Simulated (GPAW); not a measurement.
# Sr2TaGaO6 (I4/m): G0W0 on several meshes in GPAW

Wanted: mesh dependence and cost of G0W0 for Sr2TaGaO6 (I4/m).

Program: GPAW 26.7.0. Level of theory: LDA and many-body steps on it, plane waves. Results are calculated unless marked as measured.

## Step 1: The starting structure

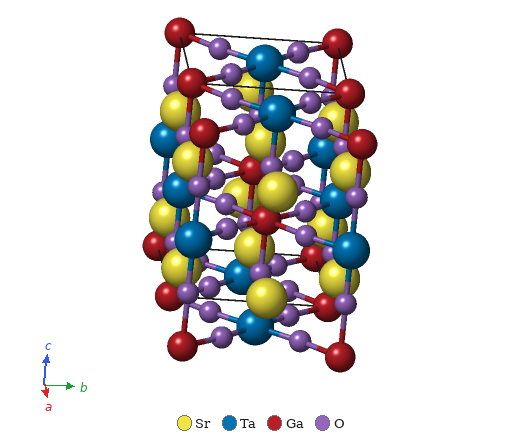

The starting structure, seen slightly off an axis (strontium yellow, tantalum blue, gallium red, oxygen purple). 2×1×1 cells are drawn. This picture shows the conventional cell, with its axes. Some periodic images of atoms are drawn too.

Coordinates:

```xyz
10
Lattice="-2.7877 2.7877 3.9474 2.7877 -2.7877 3.9474 2.7877 2.7877 -3.9474" Properties=species:S:1:pos:R:3 pbc="T T T"
Sr    0.0000    2.7877    1.9737
Sr    2.7877    0.0000    1.9737
Ta    0.0000    0.0000    3.9474
Ga    0.0000    0.0000    0.0000
O     0.0000    0.0000    1.9729
O     0.0000    0.0000    5.9220
O     1.4892    1.2974    0.0000
O     1.4903   -1.2985    3.9474
O     1.2985    1.4903    3.9474
O     1.2974    4.0862    0.0000
```

The cell and positions come from the Crystallography Open Database and are kept as given unless a step says otherwise. Spin-orbit coupling is left out unless a step names it.

## Step 2: Empty states on the mesh, 4×4×4 mesh, 573 bands

This step: GPAW 26.7.0; DFT, LDA, plane waves, PAW.

The sums over transitions need many empty states on a uniform mesh; this step solves for them.

File run.py:

```python
import json
import numpy as np
from gpaw.mpi import world
from gpaw import GPAW

calc = GPAW('gs.gpw').fixed_density(kpts={'size': (4, 4, 4), 'gamma': True},
    parallel={'domain': 1, 'band': 1},
    txt='nscf.txt')
calc.diagonalize_full_hamiltonian(nbands=573)
calc.write('full.gpw', mode='all')
res = {}
kpts = calc.get_ibz_k_points()
res['kpts'] = kpts
res['eigenvalues'] = [calc.get_eigenvalues(kpt=k) for k in range(len(kpts))]
res['n_electrons'] = calc.get_number_of_electrons()

if world.rank == 0:
    with open('result.json', 'w') as f:
        json.dump(res, f, default=lambda x: x.tolist())
```

The run is started by

```sh
$ mpirun -n 4 gpaw python run.py
```

Numbers of over 12 decimals in the logs are rounded to 6 here.

Output:

```text
Diagonalizing LCAO Hamiltonian
Converting LCAO to pw mode
convergence criteria:
- Maximum integral of absolute [eigenst]ate change: 4e-08 eV^2 / valence electron
maximum number of iterations: 100

SCF iterations
|iter     |     time |      energy | eigst |  dens |
|iter:   1|  |             | +0.62 |       |
|iter:   2|  |             | +0.05 |       |
|iter:   3|  |             | -0.16 |       |
[...]
|iter:  48|  |             | -6.54 |       |
|iter:  49|  |             | -6.73 |       |
[... further lines of this kind ...]
|iter:  57|  |             | -7.46c|       |
SCF steps: 57
  __  _  _
 | _ |_)|_||  |
 |__||  | ||/\| - 26.7.0

Input parameters:
  mode=PW(ecut=600.0),
  convergence={'density': 1e-06, 'bands': -3},
  gpts=array([32, 32, 32]),
  kpts=MonkhorstPack(size=(4, 4, 4), gamma=True),
  maxiter=100,
  nbands=47,
  occupations=Occupations(name='fermi-dirac', width=0.001, fixmagmom=False),
  parallel={'domain': 1, 'band': 1},
  xc=XC(name='LDA')
Matrix size: 4111x4111
# Writing to full.gpw (mode='all')
  [... matrices ...]
```

Elapsed: 3.4 min, on 4 MPI ranks of Intel Xeon Platinum 8488C (Sapphire Rapids), shared host; peak memory 6.6 GiB.

This step gave:

* gap: 3.940 eV
* k of the valence top: 0, 0, 0
* k of the conduction bottom: 0, 0, 0
* least direct gap: 3.940 eV
* k points computed: 14
* lowest point of the top converged band, above the valence top: 143.8961 eV

On this mesh the gap is 3.940 eV.

## Step 3: 4×4×4

Now the one-shot GW correction: screening in the RPA, then the self-energy of the levels asked for.

This step: G0W0 on LDA, plane waves, PAW.

File run.py:

```python
import json
import numpy as np
from gpaw.mpi import world
from gpaw.response.g0w0 import G0W0

gw = G0W0('full.gpw',
    filename='gw',
    kpts=[0],
    bands=(34, 38),
    ecut=48,
    nbands=92,
    integrate_gamma='WS',
    ppa=True)
gw.calculate()
res = {mode: {k: v for k, v in r.items() if k != 'sigma_eskwn'}
       for mode, r in gw.all_results.items()}

if world.rank == 0:
    with open('result.json', 'w') as f:
        json.dump(res, f, default=lambda x: x.tolist())
```

The run is started by

```sh
$ mpirun -n 4 gpaw python run.py
```

Output:

```text
Using integrator: PointIntegrator
FrequencyGridDescriptor(from 0.000+0.000j to 0.000+27.211j eV, 2 points)
Nonperiodic BCs:  [False False False]
Using integrator: PointIntegrator
FrequencyGridDescriptor(from 0.000+0.000j to 0.000+27.211j eV, 2 points)
Nonperiodic BCs:  [False False False]
  ___  _ _ _
 |   || | | |
 | | || | | |
 |__ ||_____|
 |___|

BZ k-points: Symmetries present (total): 8

  [... matrices ...]
64 k-points: 4 x 4 x 4 Monkhorst-Pack grid + [1/8,1/8,1/8]
14 k-points in the irreducible part of the Brillouin zone
       k-points in crystal coordinates                weights
   0:     0.00000000    0.00000000    0.00000000          1/64
   1:     0.25000000   -0.25000000    0.00000000          4/64
   2:     0.25000000   -0.25000000    0.25000000          4/64
   3:     0.25000000    0.00000000    0.00000000          8/64
   4:     0.25000000    0.25000000   -0.25000000          2/64
   5:     0.25000000    0.25000000    0.25000000          2/64
   6:     0.50000000    0.00000000    0.25000000          8/64
   7:     0.50000000    0.00000000    0.50000000          4/64
   8:     0.50000000    0.25000000    0.00000000          8/64
   9:     0.50000000    0.25000000    0.25000000          8/64
          ...
  13:     0.50000000    0.50000000    0.50000000          1/64

Distributing spins, k-points and bands (1 x 1 x 4) over 4 processes
Number of blocks: 1

Quasi particle states:
k-points (IBZ indices): [0]
Band range: (34, 38)
  [... matrices ...]
Computational parameters:
Plane wave cut-off: 48 eV
Number of bands: 92
Coulomb cutoff: None
Broadening: 0.1 eV

fxc modes: GW
Kernel: RPA
Using Godby-Needs plasmon-pole approximation:
  Fitting energy: i*E0, E0 = 1.000 Hartree
Summing all q:

Calculating screened Coulomb potential
No Coulomb truncation
FrequencyGridDescriptor(from 0.000+0.000j to 0.000+27.211j eV, 2 points)
Removing empty qpoint cache files...

Calculating chi0 body with:
    Ground state adapter containing:
    Number of spins: 1
    Number of kpoints: 64
    Number of irreducible kpoints: 14
    Number of completely occupied states: 36
    Number of partially occupied states: 36
    Occupied states memory: 18.0 M / cpu

    Linear response parametrization:
    q_c: [0.0, 0.0, 0.0]
    Number of frequency points: 2
    Planewave cutoff: 48.0
    Number of bands: 92
    Number of planewaves: 89
    Broadening (eta): 1e-06
    comm.size: 4
    kncomm.size: 4
    blockcomm.size: 1

    Memory estimate of potentially large arrays:
        chi0_wGG: 0.241730 M / cpu
Integrating chi0 body.

Symmetries of q_c:
    Direct symmetries (Uq -> q): 8
    Indirect symmetries (TUq -> q): 0
In total 8 allowed symmetries.

  [... matrices ...]
14 groups of equivalent kpoints. 78.125% reduction.

Integral kind: response function
Integrating chi0 head and wings.

Symmetries of q_c:
    Direct symmetries (Uq -> q): 8
    Indirect symmetries (TUq -> q): 0
In total 8 allowed symmetries.

  [... matrices ...]
14 groups of equivalent kpoints. 78.125% reduction.

Integral kind: response function wings

Calculating chi0 body with:
    Ground state adapter containing:
    Number of spins: 1
    Number of kpoints: 64
    Number of irreducible kpoints: 14
    Number of completely occupied states: 36
    Number of partially occupied states: 36
    Occupied states memory: 18.0 M / cpu

    Linear response parametrization:
[... the further q-points ...]

Results:
f:      Occupation numbers
eps:     KS-eigenvalues [eV]
vxc:     KS vxc [eV]
exx:     Exact exchange [eV]
sigma:   Self-energies [eV]
dsigma:  Self-energy derivatives
Z:       Renormalization factors
qp:      QP-energies [eV]

k-point 0 (0): (0.000, 0.000, 0.000)                GW
band       f     eps     vxc     exx   sigma  dsigma       Z      qp
                                                                   GW
  34   1.000   6.176 -21.068 -26.049   4.975  -0.268   0.789   6.171
  35   1.000   6.176 -21.068 -26.049   4.975  -0.268   0.789   6.171
  36   0.000  10.116 -18.923 -13.086  -3.190  -0.199   0.834  12.324
  37   0.000  10.116 -18.923 -13.086  -3.190  -0.199   0.834  12.324
```

Run time: 1.9 min. Hardware: 4 MPI ranks; peak memory 3.4 GiB.

This step gave:

```yaml
g0w0_gap_on_the_points_computed: 6.152 eV
least_direct_g0w0_gap_on_the_computed_points: 6.152 eV
z_at_the_valence_top: 0.7886
z_at_the_conduction_bottom: 0.8338
starting_gap_on_the_mesh: 3.940 eV
k_of_the_valence_top: 0, 0, 0
k_of_the_conduction_bottom: 0, 0, 0
```

The gap on the mesh goes from 3.94 eV to 6.15 eV, a correction of +2.21 eV.

## Step 4: Empty states on the mesh, 6×6×6 mesh, 102 bands

This step: DFT, LDA, plane waves, PAW.

File run.py:

```python
import json
import numpy as np
from gpaw.mpi import world
from gpaw import GPAW

calc = GPAW('gs.gpw').fixed_density(kpts={'size': (6, 6, 6), 'gamma': True},
    nbands=119,
    convergence={'bands': 102},
    txt='nscf.txt')
calc.write('full.gpw', mode='all')
res = {}
kpts = calc.get_ibz_k_points()
res['kpts'] = kpts
res['eigenvalues'] = [calc.get_eigenvalues(kpt=k) for k in range(len(kpts))]
res['n_electrons'] = calc.get_number_of_electrons()

if world.rank == 0:
    with open('result.json', 'w') as f:
        json.dump(res, f, default=lambda x: x.tolist())
```

The run is started by

```sh
$ mpirun -n 4 gpaw python run.py
```

Output:

```text
Diagonalizing LCAO Hamiltonian
Converting LCAO to pw mode
convergence criteria:
- Maximum integral of absolute [eigenst]ate change: 4e-08 eV^2 / valence electron
maximum number of iterations: 100

SCF iterations
|iter     |     time |      energy | eigst |  dens |
|iter:   1|  |             | +3.46 |       |
|iter:   2|  |             | +2.14 |       |
|iter:   3|  |             | +1.03 |       |
[...]
|iter:  12|  |             | -6.88 |       |
|iter:  13|  |             | -7.36 |       |
|iter:  14|  |             | -7.90c|       |
SCF steps: 14
  __  _  _
 | _ |_)|_||  |
 |__||  | ||/\| - 26.7.0

Input parameters:
  mode=PW(ecut=600.0),
  convergence={'bands': 102},
  gpts=array([32, 32, 32]),
  kpts=MonkhorstPack(size=(6, 6, 6), gamma=True),
  maxiter=100,
  nbands=119,
  occupations=Occupations(name='fermi-dirac', width=0.001, fixmagmom=False),
  parallel={},
  xc=XC(name='LDA')
# Writing to full.gpw (mode='all')
  [... matrices ...]
```

Elapsed: 75 s, on 4 MPI ranks; peak memory 1.4 GiB; 5 min of CPU time.

This step gave:

```yaml
gap: 3.940 eV
k_of_the_valence_top: 0, 0, 0
k_of_the_conduction_bottom: 0, 0, 0
least_direct_gap: 3.940 eV
k_points_computed: 36
lowest_point_of_the_top_converged_band_above_the_valence_top: 31.42 eV
```

On this mesh the gap is 3.940 eV.

## Step 5: 6×6×6

This step: G0W0 on LDA, plane waves, PAW.

File run.py:

```python
import json
import numpy as np
from gpaw.mpi import world
from gpaw.response.g0w0 import G0W0

gw = G0W0('full.gpw',
    filename='gw',
    kpts=[0],
    bands=(34, 38),
    ecut=48,
    nbands=92,
    integrate_gamma='WS',
    ppa=True)
gw.calculate()
res = {mode: {k: v for k, v in r.items() if k != 'sigma_eskwn'}
       for mode, r in gw.all_results.items()}

if world.rank == 0:
    with open('result.json', 'w') as f:
        json.dump(res, f, default=lambda x: x.tolist())
```

The run is started by

```sh
$ mpirun -n 4 gpaw python run.py
```

Output:

```text
Using integrator: PointIntegrator
FrequencyGridDescriptor(from 0.000+0.000j to 0.000+27.211j eV, 2 points)
Nonperiodic BCs:  [False False False]
Using integrator: PointIntegrator
FrequencyGridDescriptor(from 0.000+0.000j to 0.000+27.211j eV, 2 points)
Nonperiodic BCs:  [False False False]
  ___  _ _ _
 |   || | | |
 | | || | | |
 |__ ||_____|
 |___|

BZ k-points: Symmetries present (total): 8

  [... matrices ...]
216 k-points: 6 x 6 x 6 Monkhorst-Pack grid + [1/12,1/12,1/12]
36 k-points in the irreducible part of the Brillouin zone
       k-points in crystal coordinates                weights
   0:     0.00000000    0.00000000    0.00000000          1/216
   1:     0.16666667   -0.16666667    0.00000000          4/216
   2:     0.16666667   -0.16666667    0.16666667          4/216
[...]
9:     0.33333333   -0.16666667   -0.16666667          8/216
          ...
  35:     0.50000000    0.50000000    0.50000000          1/216

Distributing spins, k-points and bands (1 x 1 x 4) over 4 processes
Number of blocks: 1

Quasi particle states:
k-points (IBZ indices): [0]
Band range: (34, 38)
  [... matrices ...]
Computational parameters:
Plane wave cut-off: 48 eV
Number of bands: 92
Coulomb cutoff: None
Broadening: 0.1 eV

fxc modes: GW
Kernel: RPA
Using Godby-Needs plasmon-pole approximation:
  Fitting energy: i*E0, E0 = 1.000 Hartree
Summing all q:

Calculating screened Coulomb potential
No Coulomb truncation
FrequencyGridDescriptor(from 0.000+0.000j to 0.000+27.211j eV, 2 points)
Removing empty qpoint cache files...

Calculating chi0 body with:
    Ground state adapter containing:
    Number of spins: 1
    Number of kpoints: 216
    Number of irreducible kpoints: 36
    Number of completely occupied states: 36
    Number of partially occupied states: 36
    Occupied states memory: 18.0 M / cpu

    Linear response parametrization:
    q_c: [1.3877787807814457e-17, 1.3877787807814457e-17, 1.3877787807814457e-17]
    Number of frequency points: 2
    Planewave cutoff: 48.0
    Number of bands: 92
    Number of planewaves: 89
    Broadening (eta): 1e-06
    comm.size: 4
    kncomm.size: 4
    blockcomm.size: 1

    Memory estimate of potentially large arrays:
        chi0_wGG: 0.241730 M / cpu
Integrating chi0 body.

Symmetries of q_c:
    Direct symmetries (Uq -> q): 8
    Indirect symmetries (TUq -> q): 0
In total 8 allowed symmetries.

  [... matrices ...]
36 groups of equivalent kpoints. 83.333333% reduction.

Integral kind: response function
Integrating chi0 head and wings.

Symmetries of q_c:
    Direct symmetries (Uq -> q): 8
    Indirect symmetries (TUq -> q): 0
In total 8 allowed symmetries.

  [... matrices ...]
36 groups of equivalent kpoints. 83.333333% reduction.

Integral kind: response function wings

Calculating chi0 body with:
    Ground state adapter containing:
    Number of spins: 1
    Number of kpoints: 216
    Number of irreducible kpoints: 36
    Number of completely occupied states: 36
    Number of partially occupied states: 36
[... the further q-points ...]

Results:
f:      Occupation numbers
eps:     KS-eigenvalues [eV]
vxc:     KS vxc [eV]
exx:     Exact exchange [eV]
sigma:   Self-energies [eV]
dsigma:  Self-energy derivatives
Z:       Renormalization factors
qp:      QP-energies [eV]

k-point 0 (0): (0.000, 0.000, 0.000)                GW
band       f     eps     vxc     exx   sigma  dsigma       Z      qp
                                                                   GW
  34   1.000   6.176 -21.068 -26.047   4.975  -0.268   0.789   6.173
  35   1.000   6.176 -21.068 -26.047   4.975  -0.268   0.789   6.173
  36   0.000  10.116 -18.923 -13.089  -3.195  -0.199   0.834  12.318
  37   0.000  10.116 -18.923 -13.089  -3.195  -0.199   0.834  12.318
```

Wall time 21 min (4 MPI ranks); peak memory 6.3 GiB.

This step gave:

```yaml
g0w0_gap_on_the_points_computed: 6.144 eV
least_direct_g0w0_gap_on_the_computed_points: 6.144 eV
z_at_the_valence_top: 0.7886
z_at_the_conduction_bottom: 0.8340
starting_gap_on_the_mesh: 3.940 eV
k_of_the_valence_top: 0, 0, 0
k_of_the_conduction_bottom: 0, 0, 0
```

Against G0W0 in GPAW (4×4×4 mesh, 92 bands, screening to 48 eV, Godby-Needs plasmon pole), the gap moves by −0.008 eV.

## Step 6: Side by side

Times are wall times on 4 MPI ranks of Intel Xeon Platinum 8488C (Sapphire Rapids), shared host, good to a factor of about two.

```tsv
run	mesh	bands	screening cutoff (eV)	DFT gap (eV)	gap on the mesh (eV)	direct (eV)	time
4×4×4	4×4×4	92	48	3.940	6.152	6.152	1.9 min
6×6×6	6×6×6	92	48	3.940	6.144	6.144	21 min
```

## Step 7: What came out

| Property | Result |
| --- | --- |
| 4×4×4 | 6.152 eV |
| 6×6×6 | 6.144 eV |
| known limits | not at the basis limit; no spin-orbit coupling |

6×6×6: −0.008 eV against 4×4×4. Bands and cutoff are finite, so the gap is not at the basis limit. The miss can reach some tenths of an eV and take either sign; the mesh is an error of its own. These stock PAW sets were not made for GW; the filled d or f shell of Ga and Ta lies in the frozen core, which bears on start and correction. In the G0W0 runs levels were corrected at 1 k point alone, so a gap called «on the mesh» is the least over those, and an edge elsewhere would be missed. The many-body steps are scalar-relativistic: spin-orbit coupling is not in them.

[Paths, hosts, dates, memory and timing lines, banners, echoed tables and standing remarks are left out of the program output.]

[Logs are printed without paths, hosts, clocks, repeated set-up lines and the standing remarks that a program may print on its own settings, such as how far it seeks lower states.]

[Runs of the session that timed out or met a known fault of the program may be left out.]

[Hosts, paths, dates, database ids (printed as entryN), source tags and the programs' standing remarks are cut or masked in the printed files.]
